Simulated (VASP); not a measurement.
# SrFe₂As₂: zone-centre modes as displacements

SrFe₂As₂ in the tetragonal space group I4/mmm. The arrows show how the atoms move in two of the vibrations at the zone centre; half a period later all arrows turn round. Modes computed with LDA in VASP (10 × 10 × 10 k-points), at the computed lattice constants.

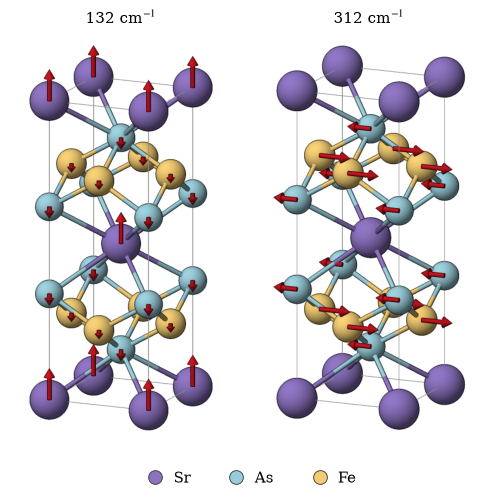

The mode at 132 cm⁻¹: Sr has 75 % of the kinetic energy. The mode at 312 cm⁻¹ is twofold, so the motion can also point elsewhere; in it Fe has 55 % of the kinetic energy.

The run is spin-polarised.

Measured cost: 8.5 min on 8 MPI ranks of Intel Xeon 6975P-C (Granite Rapids), shared host (VASP, finite displacements, LDA, spin-polarised, SrFe2As2, 5 atoms, k-mesh 10×10×10, cutoff 450 eV).
